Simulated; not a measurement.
# La2O3 (P-3m1):H_i (−1), local modes and isotope shifts

Which modes are local to H_i in La2O3 (P-3m1), and how do they shift with mass?

Main program and level: unnamed code; plane-wave PAW DFT, PBE; finite-displacement force constants among the atoms nearest to a defect, the others at rest; PAW set soft_1.

## 1. Starting point

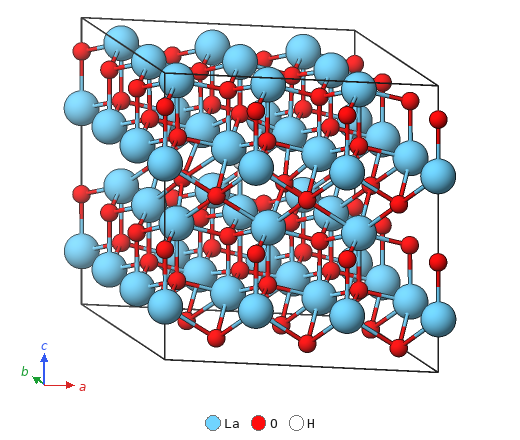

Start, viewed slightly off an axis; lanthanum blue, oxygen red, hydrogen white. H lies hidden behind other atoms in this view. Some periodic images of atoms are drawn too.

The cell holds 91 atoms: 36 La, 54 O and 1 H. Cell: a = 11.822 Å, b = 11.822 Å, c = 12.376 Å, α = 90.0°, β = 90.0°, γ = 120.0°. It derives from La2O3 (space group P-3m1). Nearest the centre at fractional (0.611, 0.722, 0.438): La51 at 1.45 Å, O90 at 1.58 Å, H91 at 1.68 Å, O44 at 2.45 Å, O84 at 2.45 Å, La47 at 3.00 Å, La87 at 3.00 Å, La41 at 3.11 Å. The cell carries charge −1.

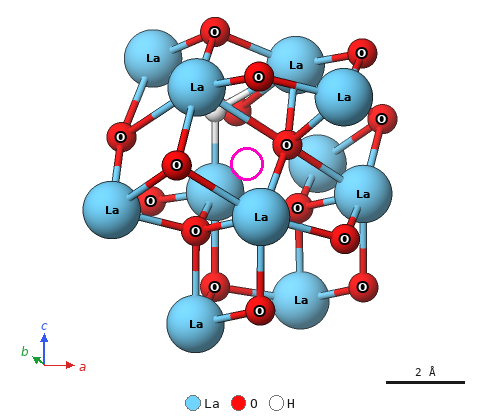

The atoms within 5 Å of the centre. A ring marks the centre wherever it is empty.

The cell's shortest repeat is 11.8 Å.

## 2. Vibrational modes, charge −1

Forces under small displacements give the force constants. A mode that lives on the defect needs only the atoms around it, at up to six displacements each.

The 6 atoms nearest to the defect's light atom are displaced in turn, the others stay at rest.

The input, phon.qm1/input.yaml:

```yaml
crystal:
  lattice:
    - [11.82171805, -9.0e-08, 0.0]
    - [-5.91085895, 10.23790819, 0.0]
    - [0.0, 0.0, 12.37571901]
  atoms:
    - { symbol: La, position: [0.22258110628, 0.11078367665, 0.37643137153] }
    - { symbol: La, position: [0.11205646676, 0.22130749124, 0.12353723436] }
[... 7 atom lines left out ...]
    - { symbol: O, position: [0.00013154665, -0.00045929911, 0.49805950653] }
    - { symbol: La, position: [0.22165484192, 0.44486194234, 0.37601976832] }
[... 6 atom lines left out ...]
    - { symbol: O, position: [0.22649372329, 0.44572308763, 0.67631884175] }
[... 2 atom lines left out ...]
    - { symbol: La, position: [0.22164840403, 0.77585442784, 0.37602705693] }
[... 8 atom lines left out ...]
    - { symbol: O, position: [0.001357662, 0.66841244262, 0.49854391123] }
    - { symbol: La, position: [0.55751141372, 0.11171691968, 0.37603025803] }
[... 9 atom lines left out ...]
    - { symbol: La, position: [0.55758406723, 0.4448768796, 0.37600998871] }
    - { symbol: La, position: [0.4424962107, 0.55067822938, 0.12114997934] }
    - { symbol: O, position: [0.55544190009, 0.44388445711, 0.17554881651] }
    - { symbol: O, position: [0.44538157758, 0.5564295063, 0.31937073576] }
[... 2 atom lines left out ...]
    - { symbol: La, position: [0.4490335211, 0.563620563, 0.62588759922] }
    - { symbol: O, position: [0.55362565973, 0.44570184259, 0.67642810342] }
[... 1 atom line left out ...]
    - { symbol: O, position: [0.33383879296, 0.33325506008, 0.49807171956] }
    - { symbol: La, position: [0.55583866309, 0.77751618881, 0.36527707307] }
    - { symbol: La, position: [0.44247368383, 0.890894633, 0.12110743864] }
    - { symbol: O, position: [0.55587522981, 0.77747886861, 0.1620585634] }
    - { symbol: O, position: [0.44533290319, 0.88803419671, 0.31927210571] }
[... 2 atom lines left out ...]
    - { symbol: La, position: [0.4490477091, 0.88434176605, 0.62586801874] }
    - { symbol: O, position: [0.55594342592, 0.77749966289, 0.70824702973] }
[... 1 atom line left out ...]
    - { symbol: O, position: [0.30739510158, 0.65333487069, 0.49573475338] }
    - { symbol: La, position: [0.88850602786, 0.11170549327, 0.37601586201] }
[... 6 atom lines left out ...]
    - { symbol: O, position: [0.88766236464, 0.10689862398, 0.67632363532] }
[... 1 atom line left out ...]
    - { symbol: O, position: [0.68002819047, 0.02595312565, 0.49575399713] }
[... 1 atom line left out ...]
    - { symbol: La, position: [0.77795778959, 0.55541475214, 0.1206697682] }
[... 1 atom line left out ...]
    - { symbol: O, position: [0.77957017975, 0.55380981182, 0.31752623674] }
[... 2 atom lines left out ...]
    - { symbol: La, position: [0.77775377178, 0.55562652003, 0.62113443663] }
[... 2 atom lines left out ...]
    - { symbol: O, position: [0.66495992539, 0.33201847012, 0.49853860897] }
    - { symbol: La, position: [0.88849399098, 0.77578876953, 0.37600335971] }
    - { symbol: La, position: [0.78267660455, 0.89086217116, 0.12114513452] }
    - { symbol: O, position: [0.88948851869, 0.77793118814, 0.1755435239] }
    - { symbol: O, position: [0.77693509536, 0.88798247784, 0.31934681568] }
[... 2 atom lines left out ...]
    - { symbol: La, position: [0.76975463794, 0.88435054437, 0.62590747215] }
    - { symbol: O, position: [0.88768353295, 0.77974893959, 0.67643645034] }
[... 1 atom line left out ...]
    - { symbol: O, position: [0.68034394199, 0.65302794134, 0.49575299497] }
    - { symbol: H, position: [0.55603241304, 0.77730959773, 0.53925360306] }
  host:
    repeats: [3, 3, 2]
    atoms:
      - { symbol: La, position: [0.66666667, 0.33333333, 0.75262921] }
      - { symbol: La, position: [0.33333333, 0.66666667, 0.24737079] }
      - { symbol: O, position: [0.66666667, 0.33333333, 0.35468773] }
      - { symbol: O, position: [0.33333333, 0.66666667, 0.64531227] }
      - { symbol: O, position: [0.0, 0.0, 0.0] }
total_charge: -1
basis:
  ecutwfc: 420
  xc_grid: 2
hamiltonian:
  xc: pbe
  pseudopotentials: { kind: paw, paw: { folder: soft_1 } }
kpoints:
  mp_grid: { grid: [1, 1, 1] }
scf:
  occupations: { method: fermi_dirac, width: 0.01 }
  max_iter: 100
output: {}
checkpoint:
  read: "../qm1.relax_smeared.run"
  write: "../phon.qm1.run"
  compress: false
  write_wavefunctions: false
  write_every: 100000
phonons:
  supercell: [1, 1, 1]
  displaced_sites: [46, 50, 56, 57, 86, 90]
```

Run with:

```console
> dft run input.yaml --threads 4 --pin off --max-ram 11304MiB --backend cpu --events-out ev --progress --plain --runs-dir out
```

Numbers of over 12 decimals in the logs are rounded to 6 here.

What it wrote:

```text
[... repeated set-up lines and file paths are left out, and long positions are rounded to six places ...]
Engine: dft, aarch64-unknown-linux-gnu
Pseudopotentials: kind: paw
Pseudopotential: La, paw, valence charge 11, recommended cutoff 420 eV (normal), soft_1/La.paw
Pseudopotential: O, paw, valence charge 6, recommended cutoff 420 eV (normal), soft_1/O.paw
Pseudopotential: H, paw, valence charge 1, recommended cutoff 420 eV (normal), soft_1/H.paw
Functional definition: PBE
  parameter kappa = 0.804
  parameter beta = 0.066725
  exchange = pbe_x(kappa = kappa, mu = beta*pi^2/3)
  correlation = pbe_c(beta = beta)
Crystal: 91 atoms, lattice volume = 1497.829 Å³
Basis set: ecut = 420 eV, 29333 PW (Γ), exchange–correlation on 160×160×180 points (8 copies of the dense FFT grid, shifted against one another)
Bands: 452, of which v1, the nominal top of the filled ones, is band 361 counted from 1 (360 counted from 0)
Symmetry: 1 space group operations
k-points: 1
Non-local potential: La, projectors of the file, l = 0: 3, l = 1: 2, l = 2: 2, l = 3: 3
Non-local potential: O, projectors of the file, l = 0: 2, l = 1: 2, l = 2: 1
Non-local potential: H, projectors of the file, l = 0: 2, l = 1: 1
PAW form: soft (Blöchl's): semilocal exchange-correlation on the pseudo side does not see the compensation charge
PAW one-centre angular grid: La, 590 points (default); XC on 64 Gauss nodes
PAW one-centre angular grid: O, 110 points (default); XC on 64 Gauss nodes
PAW one-centre angular grid: H, 110 points (default); XC on 64 Gauss nodes
Initial density: read from a saved state, or passed on in memory by an earlier SCF of this step, an earlier step, the calling program or the single point that the run made first
Stability of the state it starts from, as read at its close in the unpolarized treatment: not read negative (Ritz values of 1 − χ₀K, real part plus size of imaginary part, from 1.1 to 1.4, by its mixing steps under no symmetry)
Initial wavefunctions: those read from a saved state, or passed on in memory by an earlier step or the calling program
Functional: x = pbe(κ = 0.804, μ = 0.219515), c = pbe(β = 0.066725)
iter 1 solved again at ethr=9.40e-12 eV; its pass at ethr=3.10e-3 eV (dr2=6.78e-8 eV) is discarded
SCF iter   1: F=—  HF=-255827.684735 eV  |F-HF|=—  |Δ(HF+E_count)|=         —  Δρ=2.30e-6  dr2=6.73e-8  ethr=9.40e-12  ⟨swp⟩=4.0  Hψ=1598  notcnv=0
preconditioner: auto → Resta (q_TF=auto, 2.416 Å⁻¹)  ε∞=4.9  [insulator: Δε(μ)=2.969 eV  Ē_g=12.421 eV  σ=0.010 eV  W_gap=1.00  n_scr=362 (ndim 8)  ℏωp=24.5 eV  f_vac=0.022  D(μ)=0.00/eV (n_scr^D=0)  ε∞_Penn≈4.9]
SCF iter   2: F=—  HF=-255827.684735 eV  |F-HF|=—  |Δ(HF+E_count)|=   4.02e-9  Δρ=1.12e-6  dr2=1.74e-8  ethr=9.33e-12  ⟨swp⟩=2.0  Hψ=777  notcnv=0
SCF iter   3: F=—  HF=-255827.684735 eV  |F-HF|=—  |Δ(HF+E_count)|=   2.76e-9  Δρ=5.99e-7  dr2=5.68e-9  ethr=2.41e-12  ⟨swp⟩=2.0  Hψ=742  notcnv=0
SCF iter   4: F=—  HF=-255827.684735 eV  |F-HF|=—  |Δ(HF+E_count)|=   5.50e-9  Δρ=2.96e-7  dr2=1.31e-9  ethr=1.00e-12  ⟨swp⟩=2.0  Hψ=740  notcnv=0
SCF iter   5: F=—  HF=-255827.684735 eV  |F-HF|=—  |Δ(HF+E_count)|=  3.49e-10  Δρ=6.45e-8  dr2=7.95e-11  ethr=1.00e-12  ⟨swp⟩=2.0  Hψ=615  notcnv=0
SCF iter   6: F=-255827.684735 eV  HF=-255827.684735 eV  |F-HF|=2.91e-11  |Δ(HF+E_count)|=    0.00e0  Δρ=2.33e-8  dr2=9.69e-12  ethr=1.00e-12  ⟨swp⟩=4.0  Hψ=1503  notcnv=0
SCF 1 converged in 6 iterations: F = -255827.684735 eV  dr2 = 9.69e-12
[...]
SCF 2 converged in 10 iterations: F = -255827.684698 eV  dr2 = 9.11e-13
[...]
SCF 3 converged in 8 iterations: F = -255827.684698 eV  dr2 = 5.85e-13
[...]
SCF 4 converged in 10 iterations: F = -255827.684701 eV  dr2 = 9.78e-13
[...]
SCF 5 converged in 8 iterations: F = -255827.684701 eV  dr2 = 5.76e-13
[...]
SCF 6 converged in 10 iterations: F = -255827.684707 eV  dr2 = 3.78e-12
[...]
SCF 7 converged in 8 iterations: F = -255827.684709 eV  dr2 = 6.94e-13
[...]
SCF 8 converged in 10 iterations: F = -255827.684698 eV  dr2 = 9.58e-13
[...]
SCF 9 converged in 8 iterations: F = -255827.684702 eV  dr2 = 5.42e-13
[...]
SCF 10 converged in 10 iterations: F = -255827.684699 eV  dr2 = 8.23e-13
[...]
SCF 11 converged in 8 iterations: F = -255827.684698 eV  dr2 = 4.89e-13
[...]
SCF 12 converged in 10 iterations: F = -255827.684706 eV  dr2 = 3.83e-12
[...]
SCF 13 converged in 8 iterations: F = -255827.684709 eV  dr2 = 5.37e-13
[...]
SCF 14 converged in 9 iterations: F = -255827.684698 eV  dr2 = 4.88e-12
[...]
SCF 33 converged in 8 iterations: F = -255827.684696 eV  dr2 = 5.17e-13
[...]
SCF 34 converged in 10 iterations: F = -255827.684700 eV  dr2 = 8.42e-13
[...]
SCF 35 converged in 8 iterations: F = -255827.684698 eV  dr2 = 5.28e-13
[...]
SCF 36 converged in 10 iterations: F = -255827.684703 eV  dr2 = 3.89e-12
[...]
SCF 37 converged in 8 iterations: F = -255827.684712 eV  dr2 = 5.10e-13
SCF converged after 6 iterations
Free energy (F): -255827.684735 eV
Harris-Foulkes:  -255827.684735 eV  (|F-HF|=2.91e-11)
Internal energy: -255827.684735 eV  (E = F + TS)
E sigma→0 (E₀):  -255827.684735 eV
Fermi energy:    11.753673 eV
--- Per-component energies (eV) ---
  E_band       = -313.052223
  E_kinetic    = 15875.592735
  E_local      = -27305.284500  (includes V_loc(G=0)·N_el)
  E_nonlocal   = 5966.661797
  E_hartree    = 10186.363096
  E_xc         = -9091.120920
  E_vxc        = -10258.221848  (∫ρ·V_xc dr)
  E_paw        = -203781.142767  (= ΣΔE_a)
  E_vpaw       = -4964.566271  (= ΣTr[D̂ρ^β])
  E_aug_tail   = 0.039705  (compensation charges beyond the density's cutoff)
  E_ewald      = -47678.793881
  E_smearing   = -0.000000  (= −TS)
  E_closure    = -0.000000  (closes the sum)
  E_deformation_potential = -20.200672  (in the stress; not in F)
  Σ components = -255827.684735   (vs F -255827.684735, Δ=0.00e0)
--- Forces (eV/Å), atoms counted from 1 ---
  atom   1  La    -0.00023536     0.00005515     0.00110529
  atom   2  La    -0.00058480     0.00016521    -0.00139022
  [... 38 atoms left out ...]
  atom  41  La     0.00057921     0.00044581     0.00045107
  [... 2 atoms left out ...]
  atom  44  O      0.00044192    -0.00146820    -0.00135989
  [... 2 atoms left out ...]
  atom  47  La     0.00016175     0.00007193    -0.00035071
  [... 3 atoms left out ...]
  atom  51  La     0.00047750     0.00093441     0.00032545
  [... 8 atoms left out ...]
  atom  60  O     -0.00032656    -0.00121869     0.00000613
  [... 20 atoms left out ...]
  atom  81  La    -0.00064353    -0.00021993     0.00090226
  [... 2 atoms left out ...]
  atom  84  O      0.00096438    -0.00004165    -0.00004268
  [... 2 atoms left out ...]
  atom  87  La     0.00158482     0.00048461    -0.00171771
  [... 2 atoms left out ...]
  atom  90  O     -0.00082467     0.00030418     0.00001352
  atom  91  H      0.00009520    -0.00029507     0.00366305
  max |Σ_I F_I| component: 1.73e-6 eV/Å
--- Band table (eV) ---
  k-point 0: bands = ["-20.4862", "-20.4063", "-20.4016", "-20.4009", [... 444 left out ...] "14.5865", "14.6001", "14.6002", "14.6036"]
--- Phonons: 36 displaced members + reference (amplitude 0.0025 Å, Σ member SCF iterations 321) ---
  symmetry images taken by strict's conditions (phonons.symmetry_images: auto; settled by no image being taken that strict refuses)
  force constants formed among 6 of 91 sites (La 46, La 50, La 56, O 57, La 86, H 90); the other 85 at rest. The modes move the named sites alone.
  the frequencies, the zero-point energy and the sums are of the block with the acoustic sum rule laid on its rows. Row sums over every site: 2.2e-4 eV/Å² at the most
  transpose residual: 5.3e-5 eV/Å²
  largest component of a force at the reference: 3.7e-3 eV/Å on a named site, 2.2e-3 eV/Å on a site at rest
  frequencies among the named sites at Γ of the cell (cm⁻¹): 113.10 113.14 120.55 122.38 122.54 135.85 153.00 153.10 155.59 164.40 164.41 183.51 318.04 318.45 492.74 774.17 775.98 1550.27
  unstable modes among the named sites: 0
  frequencies as built, with no sum rule (cm⁻¹): 113.10 113.14 120.55 122.38 122.54 135.85 152.99 153.10 155.59 164.40 164.41 183.51 318.04 318.45 492.73 774.16 775.97 1550.26
  zero-point energy: 0.367689 eV/cell   skipped modes (ω ≤ 0): 0
  not written: the harmonic force-constant file, the file of eigenvectors (these modes' are written with the force constants), the density of states and the dispersion, which are of every site
```

It took 14 min on 4 threads of Arm Neoverse V1, shared host; peak memory 2.3 GiB.

Reading the cycles: dr2 is the Hartree energy of the density residual (eV), the measure of convergence; HF is the Harris–Foulkes estimate of the energy, which meets the free energy F at convergence.

Frequencies (cm⁻¹): 113, 113, 121, 122, 123, 136, 153, 153, 156, 164, 164, 184, 318, 318, 493, 774, 776, 1550.

The highest modes, neighbours within 0.3 cm⁻¹ together, with the atoms that hold the largest share of the mass-weighted motion:

```csv
mode (cm⁻¹),modes,mostly on,share
1550,1,H91,0.99
776,1,H91,0.99
774,1,H91,0.99
493,1,O58,0.98
318,1,O58,0.97
318,1,O58,0.97
184,1,4 La atoms,1.00
164,2,4 La atoms,1.00
156,1,4 La atoms,1.00
153,2,4 La atoms,1.00
```

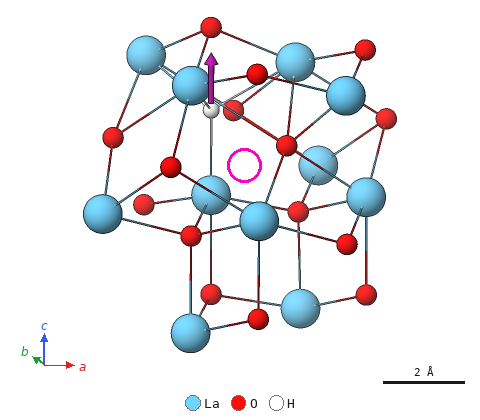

Displacements in the mode at 1550 cm⁻¹; arrows are exaggerated. A ring marks the centre wherever it is empty.

The same force constants with one atom's mass changed (harmonic; one of equivalent atoms and modes; a selection: the three modes with most weight on each atom were tried, and rows pass where the shift fits the atom's share). 0.113 u is the muon, whose zero-point motion makes the harmonic value poor.

```csv
atom,mass (u),new mass (u),mode (cm⁻¹),with the new mass (cm⁻¹),old over new
H91,1.008,0.113,1550,4598,0.337
H91,1.008,0.113,776,2301,0.337
H91,1.008,0.113,774,2295,0.337
H91,1.008,2.014,1550,1104,1.404
H91,1.008,2.014,776,554,1.401
H91,1.008,2.014,774,553,1.401
H91,1.008,3.016,1550,910,1.703
H91,1.008,3.016,776,459,1.691
H91,1.008,3.016,774,458,1.691
O58,15.999,17.999,493,465,1.059
O58,15.999,17.999,318,301,1.059
```

## 3. Outcome

* atoms displaced: 6
* highest modes: 1550, 776, 774, 493 cm⁻¹
* highest mode lies on: H91, share 0.99

What this shows: The highest mode among the displaced atoms lies at 1550 cm⁻¹, with a share of 0.99 on H91. More than 3 % above the host's highest zone-centre mode (537 cm⁻¹, from a linear-response run of the host's unit cell, which may be at another functional or a lower cutoff, so it is good to some per cent) lie 1550 cm⁻¹ (H91), 776 cm⁻¹ (H91), 774 cm⁻¹ (H91). A mode above the host's spectrum can't spread into the crystal, and holding atoms can only lower the highest mode, so that one is local unless the host has higher modes off the zone centre. In the relaxed cell the nearest neighbours of H91 are O58 at 2.09 Å, La51 at 2.15 Å and La47 at 2.44 Å. Whether the electrons beyond those of H⁺ bind to the hydrogen or fill the cell's lowest conduction state wasn't tested here; in the second case these are the modes of H⁺ beside free electrons. Deuterium moves the 1550 cm⁻¹ mode to 1104 cm⁻¹, a ratio of 1.404 against √2 = 1.414 for a hydrogen on a fixed wall. These values are harmonic: anharmonicity lowers a free stretch of hydrogen by some per cent, and for hydrogen in a short hydrogen bond or a bridge it is much larger. Limits: harmonic modes at zero temperature, the far atoms held, one cell of 91 atoms sampled at the zone centre, and PBE's own bond lengths, which move frequencies by a few per cent.

[Logs are printed without paths, hosts, clocks, repeated set-up lines and the standing remarks that a program may print on its own settings, such as how far it seeks lower states.]

[Hosts, paths, dates, database ids (printed as entryN), source tags and the programs' standing remarks are cut or masked in the printed files.]

[For some hosts the program warned that the k-mesh of the response run may be too coarse for force constants and the static dielectric constant; such warnings are not shown here.]
